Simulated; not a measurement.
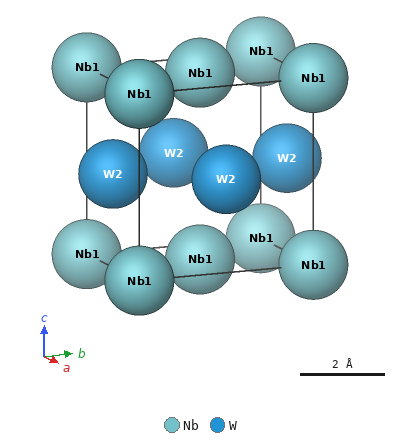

The structure (spheres-only view of the cell 2 times as large as that of the calculation, set on its symmetry axes, seen slightly off an axis; atoms are numbered from 1 in the order of the input). An atom can appear more than once, as a periodic image.

## NbW: single-point calculation

- system: NbW (Cmmm, 2 atoms in the cell)
- method: DFT, r2SCAN, plane waves, PAW, Ueff = 3 eV on W d, no spin polarisation

The structure derives from a Materials Project entry. Figures and captions count atoms from 1; the log counts them from 0 in places.

### Log
```
Nb: projections on atomic orbitals take those of the free atom [Ar 3d10] 4s2 4p6 4d4 5s1, of charge +0.00 (hamiltonian.pseudopotentials.projection_atoms); the dataset's partial waves leave at most 4.9e-6 of an orbital's norm unspanned inside its sphere
W: projections on atomic orbitals take those of the free atom [Kr 4d10 4f14] 5s2 5p6 5d4 6s2, of charge +0.00 (hamiltonian.pseudopotentials.projection_atoms); the dataset's partial waves leave at most 6.5e-5 of an orbital's norm unspanned inside its sphere
Engine: dft, aarch64-unknown-linux-gnu
Pseudopotentials: kind: paw
Pseudopotential: Nb, paw, valence charge 13, recommended cutoff 500 eV (meta_gga), Nb.paw
Pseudopotential: W, paw, valence charge 14, recommended cutoff 500 eV (meta_gga), W.paw
Functional definition: r2SCAN
  parameter k0 = 0.174
  parameter k1 = 0.065
  parameter a1 = 4.9479
  exchange = r2scan_x(k0 = k0, k1 = k1, a1 = a1)
  correlation = r2scan_c
Crystal: 2 atoms, lattice volume = 33.821 Å³
Basis set: ecut = 500 eV, 865 PW (Γ), exchange–correlation on 96×96×144 points (64 copies of the dense FFT grid, shifted against one another)
Bands: 18, of which v1, the nominal top of the filled ones, is band 14 counted from 1 (13 counted from 0)
Symmetry: 8 space group operations
Space group: Cmmm (ITA 65), of the structure as read, at distance tolerance 3.2e-5 Å
k-points: 215 of 1152
Non-local potential: Nb, projectors of the file, l = 0: 3, l = 1: 2, l = 2: 2, l = 3: 1
Non-local potential: W, projectors of the file, l = 0: 3, l = 1: 2, l = 2: 2, l = 3: 1
PAW form: soft (Blöchl's): semilocal exchange-correlation on the pseudo side does not see the compensation charge
PAW frozen core: Nb, regenerated for the run's functional (the file was generated under x = pbe(κ = 0.804, μ = 0.2195149727645171), c = pbe(β = 0.06672455060314922))
PAW frozen core: W, regenerated for the run's functional (the file was generated under x = pbe(κ = 0.804, μ = 0.2195149727645171), c = pbe(β = 0.06672455060314922))
PAW one-centre angular grid: Nb, 590 points (default); XC on 160 Gauss nodes
PAW one-centre angular grid: W, 590 points (default); XC on 160 Gauss nodes
Initial density: superposition of atomic densities (chi_scale 0.1, normalization cell, long waves kept (reshape's long-wave potential 0.00 eV rms))
Initial wavefunctions: pseudopotential atomic-orbital guess
Functional: x = r2scan, c = r2scan; τ floored in thin density (d = 2e-4 eV/Å³)
SCF iter   1: F=—  HF=-14958.344208 eV  |F-HF|=—  |Δ(HF+E_count)|=         —  Δρ=9.78e-2  dr2=8.49e0  dr2_τ=1.99e-1  ethr=3.10e-3  ⟨swp⟩=5.4  Hψ=16606  notcnv=0
preconditioner: auto → none  [metal: Δε(μ)=0.007 eV  Ē_g=5.689 eV  σ=0.050 eV  W_gap=0.08  n_scr=6 (ndim 8)  ℏωp=21.2 eV  f_vac=0.000  D(μ)=1.48/eV (n_scr^D=18)  sad-step TF]
SCF iter   2: F=—  HF=-14957.109030 eV  |F-HF|=—  |Δ(HF+E_count)|=    1.24e0  Δρ=4.16e-2  dr2=6.61e-1  dr2_τ=2.12e-1  ethr=3.10e-3  ⟨swp⟩=2.5  Hψ=8780  notcnv=0  defer=82
SCF iter   3: F=—  HF=-14957.347981 eV  |F-HF|=—  |Δ(HF+E_count)|=   2.39e-1  Δρ=2.39e-2  dr2=5.10e-1  dr2_τ=5.02e-2  ethr=2.45e-3  ⟨swp⟩=2.3  Hψ=7201  notcnv=0  defer=83
SCF iter   4: F=—  HF=-14957.339195 eV  |F-HF|=—  |Δ(HF+E_count)|=   8.79e-3  Δρ=1.04e-2  dr2=7.41e-2  dr2_τ=4.32e-3  ethr=1.89e-3  ⟨swp⟩=2.2  Hψ=6605  notcnv=0  defer=92
SCF iter   5: F=—  HF=-14957.345160 eV  |F-HF|=—  |Δ(HF+E_count)|=   5.97e-3  Δρ=2.63e-3  dr2=2.27e-3  dr2_τ=8.75e-5  ethr=2.74e-4  ⟨swp⟩=2.5  Hψ=5763  notcnv=0  defer=87
SCF iter   6: F=—  HF=-14957.347212 eV  |F-HF|=—  |Δ(HF+E_count)|=   2.05e-3  Δρ=9.10e-4  dr2=4.25e-4  dr2_τ=1.59e-5  ethr=8.41e-6  ⟨swp⟩=2.1  Hψ=5094  notcnv=0  defer=87
SCF iter   7: F=—  HF=-14957.347353 eV  |F-HF|=—  |Δ(HF+E_count)|=   1.42e-4  Δρ=3.09e-4  dr2=2.15e-5  dr2_τ=1.75e-6  ethr=1.57e-6  ⟨swp⟩=2.3  Hψ=5293  notcnv=0  defer=87
SCF iter   8: F=—  HF=-14957.347389 eV  |F-HF|=—  |Δ(HF+E_count)|=   3.58e-5  Δρ=1.08e-4  dr2=2.75e-6  dr2_τ=1.40e-7  ethr=7.96e-8  ⟨swp⟩=2.5  Hψ=5641  notcnv=0  defer=85
SCF iter   9: F=—  HF=-14957.347392 eV  |F-HF|=—  |Δ(HF+E_count)|=   3.07e-6  Δρ=3.07e-5  dr2=7.27e-7  dr2_τ=1.46e-8  ethr=1.02e-8  ⟨swp⟩=2.0  Hψ=6422  notcnv=0  defer=85
SCF iter  10: F=-14957.347392 eV  HF=-14957.347392 eV  |F-HF|=4.53e-9  |Δ(HF+E_count)|=   8.85e-8  Δρ=5.37e-6  dr2=1.27e-8  dr2_τ=8.87e-10  ethr=3.70e-10  ⟨swp⟩=3.1  Hψ=14595  notcnv=0
SCF 1 converged in 10 iterations: F = -14957.347392 eV  dr2 = 1.27e-8
  greatest PAW one-centre occupation: 1.000 electrons in one spin orbital (limit 2), on the Nb atom at site 0 (counted from 0), in its partial waves of l = 0
```

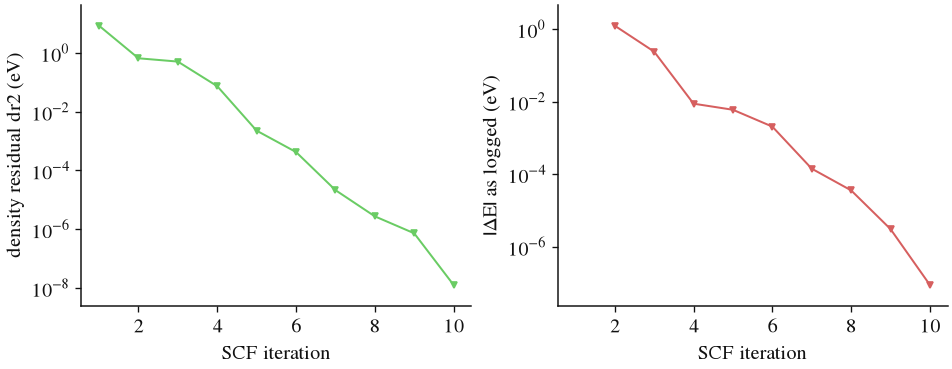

Convergence of the self-consistent field: density residual dr2 and size of the energy change against the SCF iteration. The residual falls at every step.

```
SCF converged after 10 iterations
Free energy (F): -14957.347392 eV
Harris-Foulkes:  -14957.347392 eV  (|F-HF|=4.53e-9)
Internal energy: -14957.345730 eV  (E = F + TS)
E sigma→0 (E₀):  -14957.346561 eV
Entropy (-TS):   -0.001662 eV (-0.831 meV/atom)
Fermi energy:    19.583898 eV
--- Per-component energies (eV) ---
  E_band       = -178.768062
  E_kinetic    = 844.707691
  E_local      = -1303.273884  (includes V_loc(G=0)·N_el)
  E_nonlocal   = 120.787315
  E_hartree    = 434.517526
  E_xc         = -418.767238
  E_vxc        = -496.841355  (∫ρ·V_xc dr)
  E_hubbard    = 3.637573  (on-site DFT+U / exact-exchange correction)
  E_vhub       = -0.203364  (the Hubbard potential's part of the band-sum identity)
  E_paw        = -11683.345045  (= ΣΔE_a)
  E_vpaw       = -241.355888  (= ΣTr[D̂ρ^β])
  E_aug_tail   = -0.000044  (compensation charges beyond the density's cutoff)
  E_vtau       = 28.375582  (kinetic-family band-sum trace: ∫τ·v_τ [+ j·A + Jᵃ·Aᵃ] dr)
  E_ewald      = -2954.829244
  E_core_change = -0.780380  (= ΣΔE_core)
  E_smearing   = -0.001662  (= −TS)
  E_closure    = -0.000000  (closes the sum)
  Σ components = -14957.347392   (vs F -14957.347392, Δ=0.00e0)
--- Forces (eV/Å), atoms counted from 1 ---
  atom   1  Nb     0.00000000     0.00000000     0.00000000
  atom   2  W     -0.00000000     0.00000000     0.00000000
  max |Σ_I F_I| component: 1.26e-29 eV/Å
--- Stress (GPa, compression-positive) ---
       -1.831949       0.000000       0.000000
        0.000000      -0.408549       0.000000
        0.000000       0.000000      -1.426420
  P = ⅓ Tr σ = -1.2223 GPa (-12.223 kbar)
Occupation matrices written to [file]
```

The run was set up as follows.

### Input
```yaml
crystal:
  lattice:
    - [1.6174294118, -2.2736270867, 0.0]
    - [1.6174294118, 2.2736270867, 0.0]
    - [0.0, 0.0, 4.5984951238]
  atoms:
    - { symbol: Nb, position: [0.0, 0.0, 0.0] }
    - { symbol: W, position: [0.5, 0.5, 0.5] }
basis:
  ecutwfc: 500
  ecutrho_ratio: 4
kpoints:
  mp_grid: { grid: [12, 12, 8] }
hamiltonian:
  xc: r2scan
  hubbard: { sites: [{ species: W, l: d, u_eff: 3.0 }], double_counting: fll }
scf:
  occupations: { method: gaussian, width: 0.05 }
  algorithm: density_mixing
output:
  forces: true
  stress: true
```

Launched with:
```bash
dft run input.yaml --threads 4 --pin off --max-ram 9216MiB --backend cpu --events-out ev --progress --plain --runs-dir out
```

### Summary

```json
{"quantity": "outcome", "value": "converged"}
{"quantity": "space group (tolerance 0.01 Å)", "value": "Cmmm (65)"}
{"quantity": "electrons treated", "value": "27"}
{"quantity": "free energy", "value": "−14957.3474 eV"}
{"quantity": "Fermi energy", "value": "19.584 eV"}
{"quantity": "pressure", "value": "−1.22 GPa"}
{"quantity": "largest force (length of the vector)", "value": "under 0.001 eV/Å"}
{"quantity": "hardware", "value": "4 threads of Arm Neoverse V1, 24 GiB of memory available, shared host"}
{"quantity": "wall time", "value": "9.6 s (CPU time 33 s)"}
{"quantity": "peak memory", "value": "0.64 GiB"}
```

### Remarks

Settings chosen away from the usual ones: hamiltonian.hubbard = {"sites": [{"species": "W", "l": "d", "u_eff": 3.0}], "double_counting": "fll"}, scf.algorithm = "density_mixing". Spin–orbit coupling is left out, which matters for W.
